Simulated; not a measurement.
**NaNiO2: which magnetic order is lowest**

Wanted: the moments of NaNiO2 and the energy of each order that was tried.

Program: an electronic-structure code. Level of theory: LDA with U = 4.8 eV on Ni d; plane-wave spin-polarised DFT, collinear, default PAW files, self-consistent single point. Results are calculated unless marked as measured.

## Step 1: The starting structure

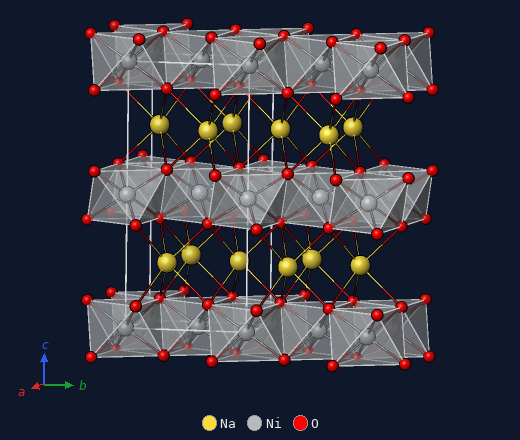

Start, viewed slightly off an axis; sodium yellow, nickel light grey, oxygen red. 1×2×1 cells are drawn. This picture shows the conventional cell, with its axes. Some periodic images of atoms are drawn too.

## Step 2: Run 1 (ferro ++)

The first start has every moment pointing the same way.

The input, input.yaml:

```yaml
crystal:
  lattice:
    - [2.9636155861, 0.0, 0.0]
    - [-1.4112510432, 2.6142268846, 0.0]
    - [-0.21556794, -0.3583184307, 10.68904708]
  atoms:
    - { symbol: Na, position: [0.663589, 0.337793, 0.25003] }
    - { symbol: Na, position: [0.336411, 0.662207, 0.74997] }
    - { symbol: Ni, position: [0.0, 0.0, 0.5], spin: 2.0 }
    - { symbol: Ni, position: [0.0, 0.0, 0.0], spin: 2.0 }
    - { symbol: O, position: [0.344739, 0.70146, 0.402238] }
    - { symbol: O, position: [0.655261, 0.29854, 0.597762] }
    - { symbol: O, position: [0.700711, 0.345167, 0.902291] }
    - { symbol: O, position: [0.299289, 0.654833, 0.097709] }
magnetization:
  spin_polarized: true
kpoints:
  mp_grid: { grid: [10, 10, 4] }
hamiltonian:
  xc: lda
  hubbard:
    sites: [{ species: Ni, l: d, u_eff: 4.8 }]
    projectors: ortho-atomic
scf:
  occupations: { method: fermi_dirac, width: 0.1 }
checkpoint:
  write: ground.run
  compress: false
  write_wavefunctions: false
  write_every: 100000
```

On the command line:

```console
dft run input.yaml --threads 4 --pin off --max-ram 8192MiB --backend cpu --events-out ev --progress --plain --runs-dir out
```

Numbers of over 12 decimals in the logs are rounded to 6 here.

Log:

```text
Engine: dft, aarch64-unknown-linux-gnu
Pseudopotentials: kind: paw
Pseudopotential: Na, paw, valence charge 9, recommended cutoff 420 eV (normal), Na.paw
Pseudopotential: Ni, paw, valence charge 18, recommended cutoff 420 eV (normal), Ni.paw
Pseudopotential: O, paw, valence charge 6, recommended cutoff 420 eV (normal), O.paw
Functional definition: SPW92
  exchange = slater_x
  correlation = pw_c
Crystal: 8 atoms, lattice volume = 82.814 Å³
Basis set: ecut = 420 eV, 1589 PW (Γ)
Bands: 50, of which v1, the nominal top of the filled ones, is band 39 counted from 1 (38 counted from 0)
Symmetry: 2 space group operations
Space group: P-1 (ITA 2), of the structure as read, at distance tolerance 4.4e-5 Å
Magnetic group: BNS 2.4 (UNI 4), of the structure as read, at distance tolerance 4.4e-5 Å
k-points: 204 of 400
Non-local potential: Na, projectors of the file, l = 0: 3, l = 1: 2, l = 2: 1
Non-local potential: Ni, projectors of the file, l = 0: 3, l = 1: 2, l = 2: 3, l = 3: 1
Non-local potential: O, projectors of the file, l = 0: 2, l = 1: 2, l = 2: 1
PAW form: soft (Blöchl's): semilocal exchange-correlation on the pseudo side does not see the compensation charge
PAW frozen core: Na, regenerated for the run's functional, and the local potential with it (the file was generated under x = pbe(κ = 0.804, μ = 0.219515), c = pbe(β = 0.066725))
PAW frozen core: Ni, regenerated for the run's functional, and the local potential with it (the file was generated under x = pbe(κ = 0.804, μ = 0.219515), c = pbe(β = 0.066725))
PAW frozen core: O, regenerated for the run's functional, and the local potential with it (the file was generated under x = pbe(κ = 0.804, μ = 0.219515), c = pbe(β = 0.066725))
PAW one-centre angular grid: Na, 110 points (default); XC on 64 Gauss nodes
PAW one-centre angular grid: Ni, 590 points (default); XC on 64 Gauss nodes
PAW one-centre angular grid: O, 110 points (default); XC on 64 Gauss nodes
Initial density: superposition of atomic densities (chi_scale 0.1, normalization cell, long waves kept (reshape's long-wave potential 0.13 eV rms))
Starting moments: Σ|m| = 4 μB on 2 of 8 sites
Initial wavefunctions: pseudopotential atomic-orbital guess
Functional: x = slater, c = lda
SCF iter   1: F=—  HF=-16701.930671 eV  |F-HF|=—  |Δ(HF+E_count)|=         —  Δρ=2.61e-1 (↑7.83e-2 ↓2.61e-1)  dr2=6.57e1  dr2_m=8.66e0  M=1.529 μB ∫|m|=1.566 μB  β_m=0.30  ethr=3.10e-3  ⟨swp⟩=5.7  Hψ=70121  notcnv=0  defer=242
preconditioner: auto → Kerker (q_TF=auto, 2.701 Å⁻¹)  [metal: Δε(μ)=0.001 eV  Ē_g=17.543 eV  σ=0.100 eV  W_gap=0.00  n_scr=30 (ndim 8)  ℏωp=31.1 eV  f_vac=0.000  D(μ)=5.15/eV (n_scr^D=56)]
spin=Collinear: Kerker preconditioning applied to the charge; magnetization (m = ρ↑ − ρ↓) channel mixes plain (no charge-response kernel on spin).
SCF iter   2: F=—  HF=-16695.088380 eV  |F-HF|=—  |Δ(HF+E_count)|=    6.84e0  Δρ=6.10e-2 (↑6.10e-2 ↓5.77e-2)  dr2=5.18e0  dr2_m=3.42e-1  M=2.870 μB ∫|m|=2.915 μB  β_m=0.30  ethr=3.10e-3  ⟨swp⟩=3.5  Hψ=49607  notcnv=0  defer=1182
SCF iter   3: F=—  HF=-16695.097271 eV  |F-HF|=—  |Δ(HF+E_count)|=   8.89e-3  Δρ=4.70e-2 (↑3.67e-2 ↓4.70e-2)  dr2=1.43e0  dr2_m=7.38e-1  M=2.019 μB ∫|m|=2.285 μB  β_m=0.30  ethr=3.10e-3  ⟨swp⟩=2.5  Hψ=42795  notcnv=0  defer=1172
SCF iter   4: F=—  HF=-16695.361201 eV  |F-HF|=—  |Δ(HF+E_count)|=   2.64e-1  Δρ=2.30e-2 (↑2.30e-2 ↓2.17e-2)  dr2=4.57e-1  dr2_m=2.85e-1  M=2.019 μB ∫|m|=2.366 μB  β_m=1.00  ethr=1.83e-3  ⟨swp⟩=2.8  Hψ=43286  notcnv=0  defer=1125
SCF iter   5: F=—  HF=-16695.657565 eV  |F-HF|=—  |Δ(HF+E_count)|=   2.96e-1  Δρ=1.46e-2 (↑1.21e-2 ↓1.46e-2)  dr2=6.77e-1  dr2_m=1.03e-2  M=2.002 μB ∫|m|=2.437 μB  β_m=1.00  ethr=5.86e-4  ⟨swp⟩=2.4  Hψ=31257  notcnv=0  defer=1092
SCF iter   6: F=—  HF=-16695.819119 eV  |F-HF|=—  |Δ(HF+E_count)|=   1.62e-1  Δρ=8.44e-3 (↑7.93e-3 ↓8.44e-3)  dr2=3.44e-1  dr2_m=1.38e-3  M=2.000 μB ∫|m|=2.459 μB  β_m=0.30  ethr=5.86e-4  ⟨swp⟩=2.0  Hψ=24500  notcnv=0  defer=1087
SCF iter   7: F=—  HF=-16695.882171 eV  |F-HF|=—  |Δ(HF+E_count)|=   6.31e-2  Δρ=6.50e-3 (↑6.50e-3 ↓6.25e-3)  dr2=6.73e-2  dr2_m=6.43e-4  M=2.000 μB ∫|m|=2.454 μB  β_m=0.30  ethr=4.42e-4  ⟨swp⟩=2.1  Hψ=25937  notcnv=0  defer=1071
Mixer restart at iter 7: flushing history
spin-set hold released at iteration 7 (site moments contracting): the magnetisation degrees of freedom join the quasi-Newton model from the next iteration; the mixer history was flushed
SCF iter   8: F=—  HF=-16695.929849 eV  |F-HF|=—  |Δ(HF+E_count)|=   4.77e-2  Δρ=4.91e-3 (↑4.16e-3 ↓4.91e-3)  dr2=9.39e-2  dr2_m=2.05e-3  M=2.000 μB ∫|m|=2.474 μB  β_m=0.56  ethr=8.62e-5  ⟨swp⟩=2.4  Hψ=30659  notcnv=0  defer=1048
SCF iter   9: F=—  HF=-16695.971183 eV  |F-HF|=—  |Δ(HF+E_count)|=   4.13e-2  Δρ=2.91e-3 (↑2.67e-3 ↓2.91e-3)  dr2=3.84e-2  dr2_m=1.51e-3  M=2.000 μB ∫|m|=2.480 μB  β_m=0.78  ethr=8.62e-5  ⟨swp⟩=1.6  Hψ=22135  notcnv=0  defer=1046
[...]
SCF 1 converged in 25 iterations: F = -16695.979555 eV  dr2 = 8.39e-8
  greatest PAW one-centre occupation: 1.002 electrons in one spin orbital (limit 2), on the Ni atom at site 3 (counted from 0), in its partial waves of l = 1
Symmetry: 1 space group operations
k-points: 204 of 400 (time reversal used)
[...]
preconditioner: auto → Kerker (q_TF=auto, 2.701 Å⁻¹)  [metal: Δε(μ)=0.002 eV  Ē_g=17.542 eV  σ=0.100 eV  W_gap=0.01  n_scr=30 (ndim 8)  ℏωp=31.1 eV  f_vac=0.000  D(μ)=5.16/eV (n_scr^D=56)]
spin=Collinear: Kerker preconditioning applied to the charge; magnetization (m = ρ↑ − ρ↓) channel mixes plain (no charge-response kernel on spin).
[...]
SCF iter  26: F=—  HF=-16695.972116 eV  |F-HF|=—  |Δ(HF+E_count)|=   1.66e-3  Δρ=5.33e-4 (↑4.66e-4 ↓5.33e-4)  dr2=6.75e-4  dr2_m=1.58e-4  M=0.006 μB ∫|m|=2.394 μB  β_m=0.76  ethr=5.50e-6  ⟨swp⟩=2.0  Hψ=34904  notcnv=0  defer=1059
SCF iter  27: F=—  HF=-16695.972310 eV  |F-HF|=—  |Δ(HF+E_count)|=   1.94e-4  Δρ=3.28e-4 (↑3.28e-4 ↓3.04e-4)  dr2=3.39e-4  dr2_m=1.71e-5  M=0.004 μB ∫|m|=2.385 μB  β_m=0.88  ethr=8.66e-7  ⟨swp⟩=2.0  Hψ=26193  notcnv=0  defer=1059
SCF iter  28: F=—  HF=-16695.972315 eV  |F-HF|=—  |Δ(HF+E_count)|=         —  Δρ=1.97e-4 (↑1.57e-4 ↓1.97e-4)  dr2=1.03e-4  dr2_m=3.55e-6  M=0.002 μB ∫|m|=2.384 μB  ethr=4.35e-7  ⟨swp⟩=1.0  Hψ=19672  notcnv=0  defer=1059
Mixer restart at iter 28: flushing history
SCF iter  29: F=—  HF=-16695.979555 eV  |F-HF|=—  |Δ(HF+E_count)|=         —  Δρ=3.51e-5 (↑3.51e-5 ↓1.50e-5)  dr2=2.33e-6  dr2_m=1.76e-7  M=2.000 μB ∫|m|=2.425 μB  β_m=0.88  ethr=7.64e-9  ⟨swp⟩=4.5  Hψ=41772  notcnv=0  defer=929
SCF iter  30: F=—  HF=-16695.979555 eV  |F-HF|=—  |Δ(HF+E_count)|=   2.08e-7  Δρ=4.59e-5 (↑3.56e-5 ↓4.59e-5)  dr2=4.28e-6  dr2_m=2.07e-7  M=2.000 μB ∫|m|=2.425 μB  β_m=0.71  ethr=2.99e-9  ⟨swp⟩=2.0  Hψ=31871  notcnv=0  defer=929
SCF iter  31: F=—  HF=-16695.979555 eV  |F-HF|=—  |Δ(HF+E_count)|=   3.13e-7  Δρ=3.00e-5 (↑3.00e-5 ↓1.44e-5)  dr2=1.37e-6  dr2_m=9.53e-8  M=2.000 μB ∫|m|=2.425 μB  β_m=0.68  ethr=2.99e-9  ⟨swp⟩=2.0  Hψ=34077  notcnv=0  defer=929
SCF iter  32: F=—  HF=-16695.979555 eV  |F-HF|=—  |Δ(HF+E_count)|=   3.20e-8  Δρ=1.82e-5 (↑1.59e-5 ↓1.82e-5)  dr2=7.78e-7  dr2_m=4.41e-8  M=2.000 μB ∫|m|=2.425 μB  β_m=0.57  ethr=1.76e-9  ⟨swp⟩=2.0  Hψ=33908  notcnv=0  defer=929
SCF iter  33: F=—  HF=-16695.979555 eV  |F-HF|=—  |Δ(HF+E_count)|=   7.17e-8  Δρ=1.07e-5 (↑6.52e-6 ↓1.07e-5)  dr2=1.96e-7  dr2_m=9.94e-9  M=2.000 μB ∫|m|=2.424 μB  β_m=0.48  ethr=9.97e-10  ⟨swp⟩=2.1  Hψ=25631  notcnv=0  defer=929
SCF iter  34: F=-16695.979555 eV  HF=-16695.979555 eV  |F-HF|=1.23e-8  |Δ(HF+E_count)|=   2.20e-8  Δρ=3.78e-6 (↑3.78e-6 ↓2.17e-6)  dr2=1.51e-8  dr2_m=3.26e-9  M=2.000 μB ∫|m|=2.424 μB  ethr=1.28e-10  ⟨swp⟩=1.1  Hψ=48505  notcnv=0
SCF 2 converged in 34 iterations: F = -16695.979555 eV  dr2 = 1.51e-8
an SCF from ferromagnetic starting moments (0.00, 0.00, 2.00, 2.00, 0.00, 0.00, 0.00, 0.00 Bohr magnetons, atom by atom) closed no lower than the state that the run had reached (-0.00 meV in free energy), which stands; the SCF set out from the atoms and, under a Hubbard term, can stand on another filling of the shells than the run's state, so that by this SCF it is not known whether that order lies lower
SCF converged after 25 iterations
an eigenvalue changed by more than its tolerance at an iteration that met the thresholds in force, so the SCF went on 2 times, its first undamped step at iteration 23: the last check found none over its tolerance
Magnetization: 2.0000 μB (40.0000 up, 38.0000 down)
Absolute magnetization: 2.4385 μB (∫|ρ↑−ρ↓|, with the PAW one-centre terms)
Spin contamination: 0.1687 ħ² per cell (⟨S²⟩ above its minimum at these occupations)
Per-site moments (μB) at R_I (Å): [(0.00369581, 0.975316), (0.00369581, 0.975316), (0.976979, 0.803171), (0.987075, 0.804125), (-0.010425, 0.803171), (-0.010425, 0.803171), (-0.015045, 0.804125), (-0.015045, 0.804125)]
Free energy (F): -16695.979555 eV
Harris-Foulkes:  -16695.979555 eV  (|F-HF|=8.05e-8)
Internal energy: -16695.924521 eV  (E = F + TS)
E sigma→0 (E₀):  -16695.952038 eV
Entropy (-TS):   -0.055034 eV (-6.879 meV/atom)
Fermi energy:    8.311646 eV
--- Per-component energies (eV) ---
  E_band       = -1257.191455
  E_kinetic    = 1485.565518
  E_local      = -12728.087139  (includes V_loc(G=0)·N_el)
  E_nonlocal   = 1707.918244
  E_hartree    = 5128.338904
  E_xc         = -531.674597
  E_vxc        = -686.222978  (∫ρ·V_xc dr)
  E_hubbard    = 3.382690  (on-site DFT+U / exact-exchange correction)
  E_vhub       = -33.286908  (the Hubbard potential's part of the band-sum identity)
  E_paw        = -4193.717466  (= ΣΔE_a)
  E_vpaw       = -1259.751814  (= ΣTr[D̂ρ^β])
  E_aug_tail   = 0.010875  (compensation charges beyond the density's cutoff)
  E_ewald      = -7569.199255
  E_core_change = 1.537707  (= ΣΔE_core)
  E_smearing   = -0.055034  (= −TS)
  E_closure    = -0.000000  (closes the sum)
  Σ components = -16695.979555   (vs F -16695.979555, Δ=0.00e0)
Occupation matrices written to <dir>
```

Elapsed: 2.5 min, on 4 threads of Arm Neoverse V2, shared host; peak memory 2 GiB.

Site moment by atom:

```
atom  site moment (μB)
 Na1             0.004
 Na2             0.004
 Ni3             0.977
 Ni4             0.987
  O5            -0.010
  O6            -0.010
  O7            -0.015
  O8            -0.015
```

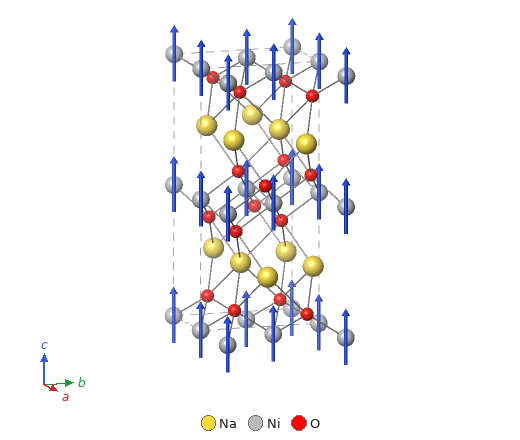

Site moment as arrows, the longest 0.987 μB. Up and down stand for the sign. Arrows give size and sign along the axis of quantisation, drawn up and down the page. Bonds to atoms that aren't drawn are left out. 2×1×1 conventional cells are drawn. Some periodic images of atoms are drawn too.

The run ends ferromagnetic, with moments up to 0.987 μB.

## Step 3: Order 2, typed as antiferro q=(1/2,1/2,0) +−+−

Wavevectors q are in fractions of the reciprocal vectors of the first cell as typed.

Now an order with opposed moments, at the same cutoff and smearing.

The shells start from the occupation matrices of the lowest run so far, in the hope that the orders share one orbital state.

This order needs a doubled cell of 16 atoms.

The input, input.yaml:

```yaml
crystal:
  lattice:
    - [5.9272311722, 0.0, 0.0]
    - [1.5523645429, 2.6142268846, 0.0]
    - [-0.21556794, -0.3583184307, 10.68904708]
  atoms:
    - { symbol: Na, position: [0.162898, 0.337793, 0.25003] }
    - { symbol: Na, position: [0.662898, 0.337793, 0.25003] }
    - { symbol: Na, position: [0.837102, 0.662207, 0.74997] }
    - { symbol: Na, position: [0.337102, 0.662207, 0.74997] }
    - { symbol: Ni, position: [0.0, 0.0, 0.5], spin: 2.0 }
    - { symbol: Ni, position: [0.5, 0.0, 0.5], spin: -2.0 }
    - { symbol: Ni, position: [0.0, 0.0, 0.0], spin: 2.0 }
    - { symbol: Ni, position: [0.5, 0.0, 0.0], spin: -2.0 }
    - { symbol: O, position: [0.8216395, 0.70146, 0.402238] }
    - { symbol: O, position: [0.3216395, 0.70146, 0.402238] }
    - { symbol: O, position: [0.1783605, 0.29854, 0.597762] }
    - { symbol: O, position: [0.6783605, 0.29854, 0.597762] }
    - { symbol: O, position: [0.177772, 0.345167, 0.902291] }
    - { symbol: O, position: [0.677772, 0.345167, 0.902291] }
    - { symbol: O, position: [0.822228, 0.654833, 0.097709] }
    - { symbol: O, position: [0.322228, 0.654833, 0.097709] }
magnetization:
  spin_polarized: true
kpoints:
  mp_grid: { grid: [5, 10, 4] }
hamiltonian:
  xc: lda
  hubbard:
    occupation_matrices:
      a2_more:
        matrix:
          - [0.9965, -0.0018, -0.0013, 0.0001, 0.0017]
          - [-0.0018, 0.7796, 0.0127, -0.0093, 0.1381]
          - [-0.0013, 0.0127, 0.9868, 0.0087, -0.0078]
          - [0.0001, -0.0093, 0.0087, 0.9878, 0.006]
          - [0.0017, 0.1381, -0.0078, 0.006, 0.9083]
      a2_less:
        matrix:
          - [0.9936, -0.0004, 0.0226, -0.0193, 0.0017]
          - [-0.0004, 0.6054, -0.012, 0.0146, 0.2752]
          - [0.0226, -0.012, 0.5917, 0.3491, -0.0095]
          - [-0.0193, 0.0146, 0.3491, 0.6939, 0.0055]
          - [0.0017, 0.2752, -0.0095, 0.0055, 0.8005]
      a3_more:
        matrix:
          - [0.9964, -0.0002, -0.0021, -0.0014, 0.0009]
          - [-0.0002, 0.9294, 0.0914, 0.0522, -0.0498]
          - [-0.0021, 0.0914, 0.8408, -0.0937, 0.0662]
          - [-0.0014, 0.0522, -0.0937, 0.9393, 0.0374]
          - [0.0009, -0.0498, 0.0662, 0.0374, 0.9583]
      a3_less:
        matrix:
          - [0.9936, 0.0194, 0.0101, 0.0087, 0.0166]
          - [0.0194, 0.6055, -0.0114, -0.0463, -0.3283]
          - [0.0101, -0.0114, 0.5888, -0.2983, -0.0191]
          - [0.0087, -0.0463, -0.2983, 0.7733, -0.0457]
          - [0.0166, -0.3283, -0.0191, -0.0457, 0.7189]
    sites:
      - { site: 4, l: d, u_eff: 4.8, starting_ns: [{ spin: up, occupation_matrix: a2_more }, { spin: down, occupation_matrix: a2_less }] }
      - { site: 5, l: d, u_eff: 4.8, starting_ns: [{ spin: up, occupation_matrix: a2_less }, { spin: down, occupation_matrix: a2_more }] }
      - { site: 6, l: d, u_eff: 4.8, starting_ns: [{ spin: up, occupation_matrix: a3_more }, { spin: down, occupation_matrix: a3_less }] }
      - { site: 7, l: d, u_eff: 4.8, starting_ns: [{ spin: up, occupation_matrix: a3_less }, { spin: down, occupation_matrix: a3_more }] }
    projectors: ortho-atomic
scf:
  occupations: { method: fermi_dirac, width: 0.1 }
  lower_state_search: "off"
checkpoint:
  write: ground.run
  compress: false
  write_wavefunctions: false
  write_every: 100000
```

Log:

```text
[...]
Crystal: 16 atoms, lattice volume = 165.628 Å³
Basis set: ecut = 420 eV, 3227 PW (Γ)
Bands: 99, of which v1, the nominal top of the filled ones, is band 78 counted from 1 (77 counted from 0)
Symmetry: 2 space group operations
[...]
k-points: 102 of 200
[...]
Starting moments: Σ|m| = 8 μB on 4 of 16 sites
Starting magnetic order: antiferromagnet; a translation exchanges its spin sublattices: spin-degenerate at every k-point
[...]
SCF iter   1: F=—  HF=-33404.940269 eV  |F-HF|=—  |Δ(HF+E_count)|=         —  Δρ=1.68e-1 (↑1.68e-1 ↓1.68e-1)  dr2=9.85e1  dr2_m=1.28e1  M=0.000 μB ∫|m|=3.425 μB  β_m=0.30  ethr=3.10e-3  ⟨swp⟩=5.6  Hψ=34449  notcnv=0  defer=157
[...]
SCF iter  23: F=-33391.927159 eV  HF=-33391.927159 eV  |F-HF|=6.32e-9  |Δ(HF+E_count)|=   3.35e-9  Δρ=1.60e-6 (↑1.60e-6 ↓1.60e-6)  dr2=1.17e-8  dr2_m=1.54e-9  M=0.000 μB ∫|m|=4.889 μB  ethr=6.41e-11  ⟨swp⟩=2.0  Hψ=18479  notcnv=0
SCF 1 converged in 23 iterations: F = -33391.927159 eV  dr2 = 1.17e-8
[...]
SCF converged after 23 iterations
Magnetization: 0.0000 μB (78.0000 up, 78.0000 down)
Absolute magnetization: 4.8957 μB (∫|ρ↑−ρ↓|, with the PAW one-centre terms)
[...]
Per-site moments (μB) at R_I (Å): [(-0.00306502, 0.975316), (0.00306502, 0.975316), (-0.00306502, 0.975316), (0.00306502, 0.975316), (0.946162, 0.803171), (-0.946162, 0.803171), (0.954798, 0.804125), (-0.954798, 0.804125), (0.083603, 0.803171), (-0.083603, 0.803171), (0.083603, 0.803171), (-0.083603, 0.803171), (0.082586, 0.804125), (-0.082586, 0.804125), (0.082586, 0.804125), (-0.082586, 0.804125)]
Free energy (F): -33391.927159 eV
[...]
Internal energy: -33391.828643 eV  (E = F + TS)
E sigma→0 (E₀):  -33391.877901 eV
Entropy (-TS):   -0.098516 eV (-6.157 meV/atom)
Fermi energy:    8.338089 eV
[...]
--- Specified on-site occupations, and those of the state reported ---
  electrons in the specified blocks: 33.3768 specified, 33.3794 found
  site 6 (l=d) ↑: largest change of an orbital's occupation 0.0255; electrons 4.6642 specified, 4.6484 found; spectral distance 0.0220
  site 7 (l=d) ↓: largest change of an orbital's occupation 0.0255; electrons 4.6642 specified, 4.6484 found; spectral distance 0.0220
[...]
Occupation matrices written to <dir>
```

Run time: 45 s. Hardware: 4 threads; peak memory 2.4 GiB.

Site moment by atom:

| atom | site moment (μB) |
| --- | --- |
| Na1 | -0.003 |
| Na2 | 0.003 |
| Na3 | -0.003 |
| Na4 | 0.003 |
| Ni5 | 0.946 |
| Ni6 | -0.946 |
| Ni7 | 0.955 |
| Ni8 | -0.955 |
| O9 | 0.084 |
| O10 | -0.084 |
| O11 | 0.084 |
| O12 | -0.084 |
| O13 | 0.083 |
| O14 | -0.083 |
| O15 | 0.083 |
| O16 | -0.083 |

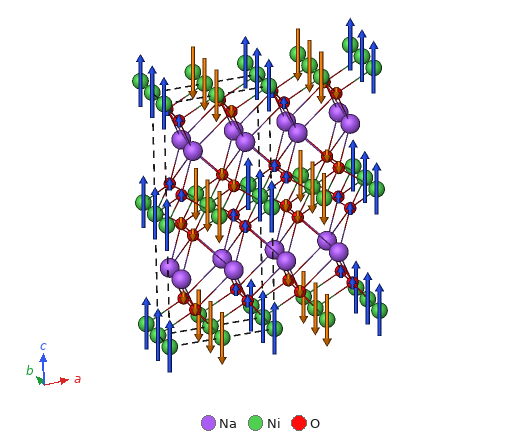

Site moment as arrows, the longest 0.955 μB. Up and down stand for the sign. Arrows give size and sign along the axis of quantisation, drawn up and down the page. Each arrow also spans its atom, so small moments look longer than they are. The two directions have two colours. Bonds to atoms that aren't drawn are left out. 2×2×1 cells are drawn. Some periodic images of atoms are drawn too.

The run ends antiferromagnetic, with moments up to 0.955 μB, 2.00 meV an atom above the first run in free energy.

(Continued in part 2 of 2.)

[Logs and program files are shortened in this print: banners, set-up blocks, solver, clock and traceback lines can be left out without a mark of their own.]

[Logs are printed without paths, hosts, clocks, repeated set-up lines and the standing remarks that a program may print on its own settings, such as how far it seeks lower states.]

[Hosts, paths, dates, database ids (printed as entryN), source tags and the programs' standing remarks are cut or masked in the printed files.]

[Where a cell is said to come from a database of computed structures, the database is the Materials Project.]
